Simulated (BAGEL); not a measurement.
**B3LYP/cc-pVDZ (density fitting with qzvpp-jkfit) run of C2H3F3 (1,1,1-trifluoroethane)**

Aim: the energy change on altering one bond length of C2H3F3 (1,1,1-trifluoroethane) at B3LYP/cc-pVDZ (density fitting with qzvpp-jkfit), from 2 runs. 

The results are computed with BAGEL 1.2.2.

1 further run of the same task is left out (set aside as unsound or not needed).

**Measured values to compare with.**

From NIST CCCBDB, for the gas: dipole moment 2.32 D.

How close the calculation comes is told below.

## (1) Starting point

C2H3F3 has 8 atoms, charge 0, and is taken as a singlet. As SMILES, `CC(F)(F)F`. Geometry: relaxed at PBE0-D4/def2-TZVP.

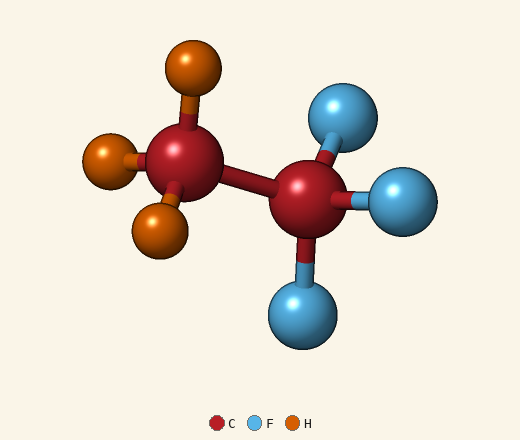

The structure, seen from a chosen angle (carbon red, fluorine blue, hydrogen orange).

## (2) A single-point energy at B3LYP/cc-pVDZ (density fitting with qzvpp-jkfit)

Input file input.json:

```json
{ "bagel": [

{
  "title": "molecule",
  "basis": "cc-pvdz.json",
  "df_basis": "qzvpp-jkfit",
  "angstrom": "true",
  "geometry": [
    { "atom": "C", "xyz": [      -0.615400,      -0.141500,       0.471500 ] },
    { "atom": "C", "xyz": [       0.557600,       0.109900,      -0.423700 ] },
    { "atom": "F", "xyz": [       1.692800,      -0.382000,       0.093900 ] },
    { "atom": "F", "xyz": [       0.395200,      -0.458200,      -1.627700 ] },
    { "atom": "F", "xyz": [       0.754200,       1.420300,      -0.629900 ] },
    { "atom": "H", "xyz": [      -0.441600,       0.335800,       1.434900 ] },
    { "atom": "H", "xyz": [      -0.738000,      -1.214600,       0.611200 ] },
    { "atom": "H", "xyz": [      -1.512600,       0.273100,       0.014000 ] }
  ]
},

{ "title": "ks", "xc_func": "b3lyp" },

{ "title": "print", "file": "orbitals.molden", "orbitals": "true" }

]}
```

The basis set cc-pVDZ is read from a file made from the Basis Set Exchange's data (not shown).

Command:

```sh
$ BAGEL_NUM_THREADS=1 BAGEL input.json > input.out
```

What it wrote:

```text
* using 1 threads per process

  ===============================================================
  ===============================================================

  *** Geometry ***

  { "atom" : "C", "xyz" : [     -1.162937,     -0.267396,      0.891006 ] },
  { "atom" : "C", "xyz" : [      1.053711,      0.207681,     -0.800677 ] },
  { "atom" : "F", "xyz" : [      3.198928,     -0.721875,      0.177445 ] },
  { "atom" : "F", "xyz" : [      0.746820,     -0.865873,     -3.075907 ] },
  { "atom" : "F", "xyz" : [      1.425231,      2.683978,     -1.190338 ] },
  { "atom" : "H", "xyz" : [     -0.834503,      0.634570,      2.711568 ] },
  { "atom" : "H", "xyz" : [     -1.394618,     -2.295261,      1.155001 ] },
  { "atom" : "H", "xyz" : [     -2.858400,      0.516084,      0.026456 ] },

  Number of auxiliary basis functions:      435

  Since a DF basis is specified, we compute 2- and 3-index integrals:
    o Being stored without compression. Storage requirement is 0.025 GB

  Number of basis functions:       85
  Number of electrons      :       42

    * METHOD: MOLECULE                             0.17

  *** Kohn-Sham DFT ***

    * Removing 15553 points whose weight is below 1.00e-10
    * Grid points: 103695

  === Nuclear Repulsion ===
   202.1163929879

       - DIIS with orbital gradients will be used.

  === KS iteration (b3lyp / cc-pvdz.json) ===
      0       -337.14247740          0.11728136           0.31
      1       -223.33618542          0.19892907           0.30
      2       -298.78067796          0.15142155           0.30
      3       -374.64326669          0.07311546           0.30
      4       -372.31851472          0.08088977           0.30
      5       -370.42444512          0.09811871           0.30
      6       -376.57096108          0.04027370           0.30
      7       -376.71662144          0.03679288           0.30
      8       -377.38793154          0.01866835           0.29
      9       -377.53269695          0.00909149           0.29
     10       -377.57568227          0.00187432           0.29
     11       -377.57727220          0.00060732           0.29
     12       -377.57757241          0.00016531           0.29
     13       -377.57758899          0.00005491           0.30
     14       -377.57759125          0.00001660           0.30
     15       -377.57759145          0.00000581           0.30
     16       -377.57759147          0.00000205           0.31
     17       -377.57759147          0.00000063           0.30
     18       -377.57759147          0.00000021           0.30
     19       -377.57759147          0.00000007           0.30
     20       -377.57759147          0.00000004           0.30
     21       -377.57759147          0.00000001           0.30
     22       -377.57759147          0.00000001           0.30
    * SCF iteration converged.

    * Permanent dipole moment:
           (    0.648726,     0.138782,    -0.495238) a.u.

    * METHOD: KS                                   7.38

    * METHOD: PRINT                                0.01

  ===============================================================
```

It took 7.8 s on 1 thread of Arm Neoverse V2, shared host; peak memory 0.41 GiB.

## (3) The distorted shape

Input file input.json:

```json
{ "bagel" : [

{
  "title" : "molecule",
  "basis" : "cc-pvdz.json",
  "df_basis" : "qzvpp-jkfit",
  "angstrom" : true,
  "geometry" : [
    { "atom" : "C", "xyz" : [      -1.201938,      -0.267208,       0.919129 ] },
    { "atom" : "C", "xyz" : [       0.557600,       0.109900,      -0.423700 ] },
    { "atom" : "F", "xyz" : [       1.692800,      -0.382000,       0.093900 ] },
    { "atom" : "F", "xyz" : [       0.395200,      -0.458200,      -1.627700 ] },
    { "atom" : "F", "xyz" : [       0.754200,       1.420300,      -0.629900 ] },
    { "atom" : "H", "xyz" : [      -1.028138,       0.210092,       1.882529 ] },
    { "atom" : "H", "xyz" : [      -1.324538,      -1.340308,       1.058829 ] },
    { "atom" : "H", "xyz" : [      -2.099138,       0.147392,       0.461629 ] }
  ]
},

{ "title" : "ks", "xc_func" : "b3lyp", "charge" : 0 },

{ "title" : "print", "file" : "orbitals.molden", "orbitals" : true }

]}
```

The basis set cc-pVDZ is read from a file made from the Basis Set Exchange's data (not shown).

Command:

```sh
$ BAGEL_NUM_THREADS=1 BAGEL input.json > input.out
```

What it wrote:

```text
* using 1 threads per process

  ===============================================================
  ===============================================================

  *** Geometry ***

  { "atom" : "C", "xyz" : [     -2.271334,     -0.504950,      1.736902 ] },
  { "atom" : "C", "xyz" : [      1.053711,      0.207681,     -0.800677 ] },
  { "atom" : "F", "xyz" : [      3.198928,     -0.721875,      0.177445 ] },
  { "atom" : "F", "xyz" : [      0.746820,     -0.865873,     -3.075907 ] },
  { "atom" : "F", "xyz" : [      1.425231,      2.683978,     -1.190338 ] },
  { "atom" : "H", "xyz" : [     -1.942899,      0.397016,      3.557464 ] },
  { "atom" : "H", "xyz" : [     -2.503014,     -2.532815,      2.000897 ] },
  { "atom" : "H", "xyz" : [     -3.966796,      0.278531,      0.872352 ] },

  Number of auxiliary basis functions:      435

  Since a DF basis is specified, we compute 2- and 3-index integrals:
    o Being stored without compression. Storage requirement is 0.025 GB

  Number of basis functions:       85
  Number of electrons      :       42

    * METHOD: MOLECULE                             0.16

  *** Kohn-Sham DFT ***

    * Removing 13756 points whose weight is below 1.00e-10
    * Grid points: 105492

  === Nuclear Repulsion ===
   185.8654890760

       - DIIS with orbital gradients will be used.

  === KS iteration (b3lyp / cc-pvdz.json) ===
      0       -333.62474248          0.11055053           0.31
      1       -197.69008191          0.11536852           0.31
      2       -298.32930280          0.13084670           0.31
      3       -350.77672223          0.09504454           0.31
      4       -354.80283482          0.09648321           0.31
      5       -353.82519243          0.09738354           0.31
      6       -354.05370014          0.09453162           0.31
      7       -211.31562526          0.28057315           0.31
      8       -269.51353056          0.17407871           0.31
      9       -359.83907079          0.09084347           0.31
     10       -377.01366968          0.02603036           0.31
     11       -376.94658359          0.02695455           0.31
     12       -377.40783070          0.00904819           0.31
     13       -377.47724977          0.00167596           0.31
     14       -377.47865973          0.00084820           0.31
     15       -377.47911972          0.00014300           0.31
     16       -377.47913380          0.00002170           0.31
     17       -377.47913399          0.00000394           0.31
     18       -377.47913400          0.00000321           0.31
     19       -377.47913401          0.00000036           0.31
     20       -377.47913401          0.00000013           0.31
     21       -377.47913401          0.00000011           0.31
     22       -377.47913401          0.00000003           0.31
     23       -377.47913401          0.00000000           0.31
    * SCF iteration converged.

    * Permanent dipole moment:
           (    0.594762,     0.127213,    -0.454046) a.u.

    * METHOD: KS                                   7.94

    * METHOD: PRINT                                0.01

  ===============================================================
```

Run time: 8.4 s. Hardware: 1 thread of Arm Neoverse V2, shared host; peak memory 0.42 GiB.

## (4) Outcome

Level: B3LYP/cc-pVDZ (density fitting with qzvpp-jkfit).

| quantity | value |
| --- | --- |
| first shape: total energy | -377.57759 Eh |
| first shape: dipole moment | 2.10 D |
| first shape: HOMO energy | -10.29 eV |
| first shape: LUMO energy | 1.83 eV |
| first shape: HOMO–LUMO gap | 12.12 eV |
| distorted shape: total energy | -377.47913 Eh |
| distorted shape: dipole moment | 1.93 D |
| distorted shape: HOMO energy | -8.19 eV |
| distorted shape: LUMO energy | -1.50 eV |
| distorted shape: HOMO–LUMO gap | 6.70 eV |
| energy change with the C1–C2 bond stretched from 1.497 to 2.245 Å | 2.679 eV |

In words: With the C1–C2 bond stretched from 1.497 to 2.245 Å the energy rises by 2.68 eV (62 kcal/mol). The first shape isn't relaxed at this level, so the change isn't measured from a minimum. Experiment gives 2.32 D for the dipole moment (NIST CCCBDB), so the computed value is 0.22 D (9 %) too low.
